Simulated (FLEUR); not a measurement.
# Magnetic state of GdS from several starts, part 2 of 3

Wanted: the moments of GdS and the energy of each order that was tried.

FLEUR MaX-R8.1; PBE with U = 6.7 eV, J = 0.7 eV on Gd f; all-electron FLAPW, Dirac cores, scalar-relativistic bands.

So far, largest spin moment in the muffin-tin sphere (μB): step 2 (order 1, typed as ferro +) 7.06.

## (3) Start 2: antiferro q=(0,0,1/2) +-

Reversing part of the moments tests the sign of the couplings between them.

This order needs a doubled cell of 4 atoms. The mesh is halved along the doubled vector, so that both cells sample the same points. The k list default-1 (kpts.xml, not shown) is a Γ-centred 6×6×3 mesh.

inp.xml

```
<?xml version="1.0" encoding="UTF-8" standalone="no"?>
<fleurInput fleurInputVersion="0.39">
   <comment>
      GdS
   </comment>
   <calculationSetup>
      <cutoffs Kmax="3.69" Gmax="11.1" GmaxXC="11.1" numbands="0"/>
      <scfLoop itmax="130" minDistance="0.0001" maxIterBroyd="15" imix="Anderson" alpha="0.05" precondParam="0.0" spinf="2.0" sdNocoIR="T"/>
      <coreElectrons ctail="T" frcor="F" kcrel="0" coretail_lmax="0"/>
      <xcFunctional name="pbe" relativisticCorrections="F"/>
      <magnetism jspins="2"/>
      <soc l_soc="F" theta="0.0" phi="0.0" spav="F"/>
      <expertModes spex="0" secvar="F"/>
      <geometryOptimization l_f="F" forcealpha="1.0" forcemix="BFGS" epsdisp="0.00001" epsforce="0.00001"/>
      <ldaU l_linMix="F" mixParam="0.05" spinf="1.0"/>
   </calculationSetup>
   <cell>
      <bzIntegration valenceElectrons="48.0" mode="hist" fermiSmearingEnergy="0.00183747">
         <kPointListSelection listName="default-1"/>
         <xi:include xmlns:xi="http://www.w3.org/2001/XInclude" href="kpts.xml"> </xi:include>
      </bzIntegration>
      <xi:include xmlns:xi="http://www.w3.org/2001/XInclude" href="sym.xml"> </xi:include>
      <bulkLattice scale="1.0">
         <bravaisMatrix>
            <row-1>    0.0000000000000000     5.2829153233779733     5.2829153233779733</row-1>
            <row-2>    5.2829153233779733     0.0000000000000000     5.2829153233779733</row-2>
            <row-3>   10.5658306467559466    10.5658306467559466     0.0000000000000000</row-3>
         </bravaisMatrix>
      </bulkLattice>
   </cell>
   <atomSpecies>
      <species name="Gadolinium7.000" element="Gd" atomicNumber="64">
         <mtSphere radius="2.8" gridPoints="925" logIncrement="0.014"/>
         <atomicCutoffs lmax="10" lnonsphr="8"/>
         <electronConfig flipSpins="F">
            <coreConfig>(1s1/2) (2s1/2) (2p1/2) (2p3/2) (3s1/2) (3p1/2) (3p3/2) (4s1/2) (3d3/2) (3d5/2) (4p1/2) (4p3/2) (4d3/2) (4d5/2)</coreConfig>
            <valenceConfig>(5s1/2) (5p1/2) (5p3/2) (6s1/2) (4f5/2) (4f7/2) (5d3/2) (5d5/2)</valenceConfig>
            <stateOccupation state="(4f5/2)" spinUp="2.5" spinDown="0.5"/>
            <stateOccupation state="(4f7/2)" spinUp="4.0" spinDown="0.0"/>
            <stateOccupation state="(5d3/2)" spinUp="0.4" spinDown="0.0"/>
            <stateOccupation state="(5d5/2)" spinUp="0.6" spinDown="0.0"/>
         </electronConfig>
         <energyParameters s="6" p="6" d="5" f="4"/>
         <ldaU l="3" U="6.7" J="0.7" l_amf="F"/>
         <lo type="SCLO" l="0" n="5" eDeriv="0"/>
         <lo type="SCLO" l="1" n="5" eDeriv="0"/>
      </species>
      <species name="Gadolinium-7.000" element="Gd" atomicNumber="64">
         <mtSphere radius="2.8" gridPoints="925" logIncrement="0.014"/>
         <atomicCutoffs lmax="10" lnonsphr="8"/>
         <electronConfig flipSpins="F">
            <coreConfig>(1s1/2) (2s1/2) (2p1/2) (2p3/2) (3s1/2) (3p1/2) (3p3/2) (4s1/2) (3d3/2) (3d5/2) (4p1/2) (4p3/2) (4d3/2) (4d5/2)</coreConfig>
            <valenceConfig>(5s1/2) (5p1/2) (5p3/2) (6s1/2) (4f5/2) (4f7/2) (5d3/2) (5d5/2)</valenceConfig>
            <stateOccupation state="(4f5/2)" spinUp="0.5" spinDown="2.5"/>
            <stateOccupation state="(4f7/2)" spinUp="0.0" spinDown="4.0"/>
            <stateOccupation state="(5d3/2)" spinUp="0.0" spinDown="0.4"/>
            <stateOccupation state="(5d5/2)" spinUp="0.0" spinDown="0.6"/>
         </electronConfig>
         <energyParameters s="6" p="6" d="5" f="4"/>
         <ldaU l="3" U="6.7" J="0.7" l_amf="F"/>
         <lo type="SCLO" l="0" n="5" eDeriv="0"/>
         <lo type="SCLO" l="1" n="5" eDeriv="0"/>
      </species>
      <species name="Sulfur (S)" element="S" atomicNumber="16">
         <mtSphere radius="2.03" gridPoints="671" logIncrement="0.017"/>
         <atomicCutoffs lmax="8" lnonsphr="6"/>
         <electronConfig flipSpins="F">
            <coreConfig>(1s1/2) (2s1/2) (2p1/2) (2p3/2)</coreConfig>
            <valenceConfig>(3s1/2) (3p1/2) (3p3/2)</valenceConfig>
            <stateOccupation state="(3p1/2)" spinUp="0.666667" spinDown="0.666667"/>
            <stateOccupation state="(3p3/2)" spinUp="1.333333" spinDown="1.333333"/>
         </electronConfig>
         <energyParameters s="3" p="3" d="3" f="4"/>
      </species>
   </atomSpecies>
   <atomGroups>
      <atomGroup species="Gadolinium7.000">
         <relPos label="                   1">.0000000000 .0000000000 .0000000000</relPos>
         <force calculate="T" relaxXYZ="TTT"/>
      </atomGroup>
      <atomGroup species="Gadolinium-7.000">
         <relPos label="                   2">.0000000000 .0000000000 1.000/2.000</relPos>
         <force calculate="T" relaxXYZ="TTT"/>
      </atomGroup>
      <atomGroup species="Sulfur (S)">
         <relPos label="                   3">1.000/2.000 1.000/2.000 1.000/4.000</relPos>
         <relPos label="                   4">1.000/2.000 1.000/2.000 -1.000/4.000</relPos>
         <force calculate="T" relaxXYZ="TTT"/>
      </atomGroup>
   </atomGroups>
   <output dos="F" band="F" slice="F">
      <bandDOS minEnergy="-.5*Htr" maxEnergy="0.5*Htr" sigma="0.015" storeEVData="T"/>
      <plotting iplot="0" polar="F">
         <plot TwoD="T" vec1="  1.0  0.0  0.0" vec2="  0.0  1.0  0.0" vec3="  0.0  0.0  1.0" zero="  0.0  0.0  0.0" file="plot"/>
      </plotting>
      <moessbauerParams electricFieldGradient="F" isomerShift="F" coreHyperfine="F" valenceHyperfine="F"/>
   </output>
</fleurInput>
```

crystal.txt

```
GdS
&input film=F cartesian=F /
0.00000000000  2.79559839630  2.79559839630
2.79559839630  0.00000000000  2.79559839630
5.59119679260  5.59119679260  0.00000000000
1.8897261246
1.0 1.0 1.0

4
64 0.00000000000  0.00000000000  0.00000000000 : 7.000
64 0.00000000000  0.00000000000  0.50000000000 : -7.000
16 0.50000000000  0.50000000000  0.25000000000
16 0.50000000000  0.50000000000  0.75000000000

&kpt div1=6 div2=6 div3=3 gamma=T /
```

Launch:

```bash
> OMP_NUM_THREADS=1 inpgen -f crystal.txt > inpgen.log  # inp.xml is then edited as shown
> OMP_NUM_THREADS=1 mpirun -n 4 fleur_MPI > fleur.log
```

Log:

```text
[banner, memory and clock lines left out]
Welcome to FLEUR        (www.flapw.de)
      MaX-Release 8.1          (www.max-centre.eu)

 ========== k-point set info ==========
 Selected k-point list: default-1
 k-point list type: mesh
 0 x 0 x 0
 Number of k points: 36

 ------------Calculation Setup---------------------------
 Number of PE/node        :            4
 Number of OMP-threads    :            1
 k-points in parallel     :            4
 pe's per k-point         :            1
 No of k-point loops      :            9
 Eigenvalue solver        :       lapack
 Number of basis functions:          542
 Approximate size of matrices (H+S) per k-point:         0.004 GB
 Iteration:     1   Distance:      23.70154536 me/bohr^3
 Iteration:     2   Distance:      22.65638146 me/bohr^3
 Iteration:     3   Distance:       7.20118528 me/bohr^3
 Iteration:     4   Distance:       3.68182841 me/bohr^3
 Iteration:     5   Distance:       1.40729712 me/bohr^3
 Iteration:     6   Distance:       0.25852166 me/bohr^3
 Iteration:     7   Distance:       0.22438190 me/bohr^3
 Iteration:     8   Distance:       0.07282479 me/bohr^3
 Iteration:     9   Distance:       0.02316477 me/bohr^3
 Iteration:    10   Distance:       0.01445678 me/bohr^3
 Iteration:    11   Distance:       0.00266007 me/bohr^3
 Iteration:    12   Distance:       0.00255289 me/bohr^3
 Iteration:    13   Distance:       0.00050715 me/bohr^3
 Iteration:    14   Distance:       0.00018354 me/bohr^3
 Iteration:    15   Distance:       0.00005642 me/bohr^3

 ********************************************************************
 Run finished successfully
 Stop message:
   all done
 ********************************************************************

--- out.xml (last complete iteration) ---
<iteration numberForCurrentRun="   15" overallNumber="   15">
         [... left out ...]
         <bandgap value="0.0000187557" units="eV"/>
         <sumValenceSingleParticleEnergies value="-6.9280208951" units="Htr"/>
         <FermiEnergy value="0.3845728246" units="Htr"/>
         <valenceDensity>
            <mtCharges spin="1">
               <mtCharge atomType="1" total="11.6318106" s="1.0692755" p="3.0005161" d="0.5679819" f="6.9876487"/>
               <mtCharge atomType="2" total="4.4762488" s="1.0577609" p="2.9743247" d="0.3772053" f="0.0604370"/>
               <mtCharge atomType="3" total="2.0393452" s="0.6899027" p="1.3220029" d="0.0261777" f="0.0010535"/>
            </mtCharges>
            <mtCharges spin="2">
               <mtCharge atomType="1" total="4.4762489" s="1.0577609" p="2.9743247" d="0.3772054" f="0.0604370"/>
               <mtCharge atomType="2" total="11.6318105" s="1.0692755" p="3.0005161" d="0.5679818" f="6.9876487"/>
               <mtCharge atomType="3" total="2.0393452" s="0.6899027" p="1.3220029" d="0.0261777" f="0.0010535"/>
            </mtCharges>
            <spinDependentCharge spin="1" total="24.0000000" interstitial="3.8132501" mtSpheres="20.1867499"/>
            <spinDependentCharge spin="2" total="24.0000000" interstitial="3.8132501" mtSpheres="20.1867499"/>
            <totalCharge value="48.0000000000"/>
         </valenceDensity>
         [... left out ...]
         <magneticMomentsInMTSpheres units="muBohr">
            <globalMagMoment atomType="1" vec="0.00000   0.00000   7.15556"/>
            <localMagMoment atomType="1" vec="0.00000   0.00000   7.15556"/>
            <globalMagMoment atomType="2" vec="0.00000   0.00000  -7.15556"/>
            <localMagMoment atomType="2" vec="0.00000   0.00000  -7.15556"/>
            <globalMagMoment atomType="3" vec="0.00000   0.00000   0.00000"/>
            <localMagMoment atomType="3" vec="0.00000   0.00000   0.00000"/>
         </magneticMomentsInMTSpheres>
         [... left out ...]
         <totalEnergy value="   -23359.7968520631" units="Htr">
            <sumOfEigenvalues value="   -14325.3904601809">
               <coreElectrons value="-14318.4624392858"/>
               <valenceElectrons value="-6.9280208951"/>
            </sumOfEigenvalues>
            <densityCoulombPotentialIntegral value="-39009.2343445261"/>
            <densityEffectivePotentialIntegral value="-39730.4506645689"/>
            <chargeDenXCDenIntegral value="-552.3208364245"/>
            <FockExchangeEnergyValence value="0.0000000000"/>
            <FockExchangeEnergyCore value="0.0000000000"/>
         [... left out ...]
            <dftUCorrection value="-1.5381788797"/>
            <tkbTimesEntropy value="0.0002149589"/>
            <freeEnergy value="-23359.7970670219"/>
            <extrapolationTo0K value="-23359.7969595425"/>
         </totalEnergy>
         [... left out ...]
         <ldaUDensityMatrixConvergence>
            <distance spin="1" distance="0.000002"/>
            <distance spin="2" distance="0.000002"/>
         </ldaUDensityMatrixConvergence>
         <densityConvergence units="me/bohr^3">
            <chargeDensity spin="1" distance="0.0000397667"/>
            <chargeDensity spin="2" distance="0.0000393162"/>
            <overallChargeDensity distance="0.0000564166"/>
            <spinDensity distance="0.0000554209"/>
         </densityConvergence>
      </iteration>
```

Elapsed: 40 s, on 4 MPI ranks of Intel Xeon Platinum 8488C (Sapphire Rapids), shared host; peak memory 0.45 GiB.

Spin moment in the muffin-tin sphere by atom:

```
atom  spin moment in the muffin-tin sphere (μB)
 Gd1                                       7.16
 Gd2                                      -7.16
  S3                                       0.00
  S4                                       0.00
```

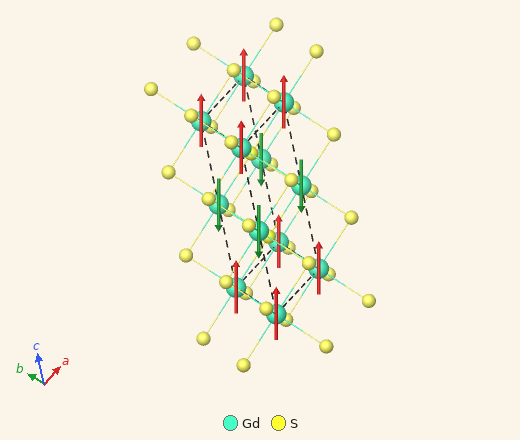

Spin moment in the muffin-tin sphere as arrows, the longest 7.16 μB. Up and down stand for the sign. Arrows give size and sign along the axis of quantisation, drawn up and down the page. The two directions have two colours. Some periodic images of atoms are drawn too.

This step gave:

```
free energy                                                       : -635652.4606 eV
program's band gap on this mesh (in a metal only a level spacing) : 1.88e-5 eV
magnetization                                                     : 0 μB
final state                                                       : antiferromagnetic
```

It lies 28.0 meV a seeded atom under the first start, and its largest moment is 7.16 μB against 7.06 μB.

## (4) Start 3: antiferro q=(0,1/2,1/2) +-

Reversing part of the moments tests the sign of the couplings between them.

This order needs a doubled cell of 4 atoms. The mesh is halved along the doubled vector, so that both cells sample the same points. The k list default-1 (kpts.xml, not shown) is a Γ-centred 6×3×6 mesh.

Changes to inp.xml since step 3:

```diff
@@ -25,4 +25,4 @@
             <row-1>    0.0000000000000000     5.2829153233779733     5.2829153233779733</row-1>
-            <row-2>    5.2829153233779733     0.0000000000000000     5.2829153233779733</row-2>
-            <row-3>   10.5658306467559466    10.5658306467559466     0.0000000000000000</row-3>
+            <row-2>   10.5658306467559466     0.0000000000000000    10.5658306467559466</row-2>
+            <row-3>   10.5658306467559466     5.2829153233779733     5.2829153233779733</row-3>
          </bravaisMatrix>
@@ -81,3 +81,3 @@
       <atomGroup species="Gadolinium-7.000">
-         <relPos label="                   2">.0000000000 .0000000000 1.000/2.000</relPos>
+         <relPos label="                   2">.0000000000 1.000/2.000 .0000000000</relPos>
          <force calculate="T" relaxXYZ="TTT"/>
@@ -85,4 +85,7 @@
       <atomGroup species="Sulfur (S)">
-         <relPos label="                   3">1.000/2.000 1.000/2.000 1.000/4.000</relPos>
-         <relPos label="                   4">1.000/2.000 1.000/2.000 -1.000/4.000</relPos>
+         <relPos label="                   3">1.000/2.000 .0000000000 1.000/2.000</relPos>
+         <force calculate="T" relaxXYZ="TTT"/>
+      </atomGroup>
+      <atomGroup species="Sulfur (S)">
+         <relPos label="                   4">1.000/2.000 1.000/2.000 1.000/2.000</relPos>
          <force calculate="T" relaxXYZ="TTT"/>
```

crystal.txt

```
GdS
&input film=F cartesian=F /
0.00000000000  2.79559839630  2.79559839630
5.59119679260  0.00000000000  5.59119679260
5.59119679260  2.79559839630  2.79559839630
1.8897261246
1.0 1.0 1.0

4
64 0.00000000000  0.00000000000  0.00000000000 : 7.000
64 0.00000000000  0.50000000000  0.00000000000 : -7.000
16 0.50000000000  0.00000000000  0.50000000000
16 0.50000000000  0.50000000000  0.50000000000

&kpt div1=6 div2=3 div3=6 gamma=T /
```

Log:

```text
[banner, memory and clock lines left out]
Welcome to FLEUR        (www.flapw.de)
      MaX-Release 8.1          (www.max-centre.eu)

 ========== k-point set info ==========
 Selected k-point list: default-1
 k-point list type: mesh
 0 x 0 x 0
 Number of k points: 36

 [... set-up left out ...]
 Iteration:     1   Distance:      23.66280093 me/bohr^3
 Iteration:     2   Distance:      22.62259054 me/bohr^3
 Iteration:     3   Distance:       7.23572949 me/bohr^3
 Iteration:     4   Distance:       3.75622796 me/bohr^3
 Iteration:     5   Distance:       1.40678740 me/bohr^3
[...]
[... left out ...]
            <freeEnergy value="-23359.7957693080"/>
            <extrapolationTo0K value="-23359.7956547194"/>
         </totalEnergy>
         [... left out ...]
         <ldaUDensityMatrixConvergence>
            <distance spin="1" distance="0.000002"/>
            <distance spin="2" distance="0.000002"/>
         </ldaUDensityMatrixConvergence>
         <densityConvergence units="me/bohr^3">
            <chargeDensity spin="1" distance="0.0000452676"/>
            <chargeDensity spin="2" distance="0.0000452677"/>
            <overallChargeDensity distance="0.0000557139"/>
            <spinDensity distance="0.0000713624"/>
         </densityConvergence>
      </iteration>
```

Elapsed: 46 s, on 4 MPI ranks; peak memory 0.48 GiB.

Spin moment in the muffin-tin sphere by atom:

```
atom  spin moment in the muffin-tin sphere (μB)
 Gd1                                       7.10
 Gd2                                      -7.10
  S3                                       0.01
  S4                                      -0.01
```

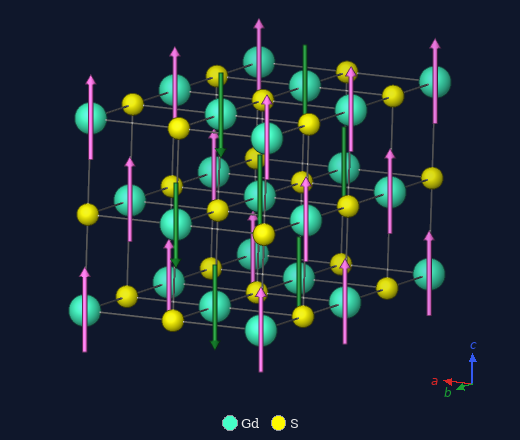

Spin moment in the muffin-tin sphere as arrows, the longest 7.10 μB. Up and down stand for the sign. Arrows give size and sign along the axis of quantisation, drawn up and down the page. The two directions have two colours. 1×2×1 conventional cells are drawn. Some periodic images of atoms are drawn too.

Read from the output:

- free energy: -635652.4253 eV
- program's band gap on this mesh (in a metal only a level spacing): 0 eV
- magnetization: 0 μB
- final state: antiferromagnetic

It lies 10.3 meV a seeded atom under the first start, and its largest moment is 7.10 μB against 7.06 μB.

(Part 2 of 3 ends here.)

[Logs and program files are shortened in this print: banners, set-up blocks, solver, clock and traceback lines can be left out without a mark of their own.]

[Logs are printed without paths, hosts, clocks, repeated set-up lines and the standing remarks that a program may print on its own settings, such as how far it seeks lower states.]

[Hosts, paths, dates, database ids (printed as entryN), source tags and the programs' standing remarks are cut or masked in the printed files.]

[Where a cell is said to come from a database of computed structures, the database is the Materials Project.]
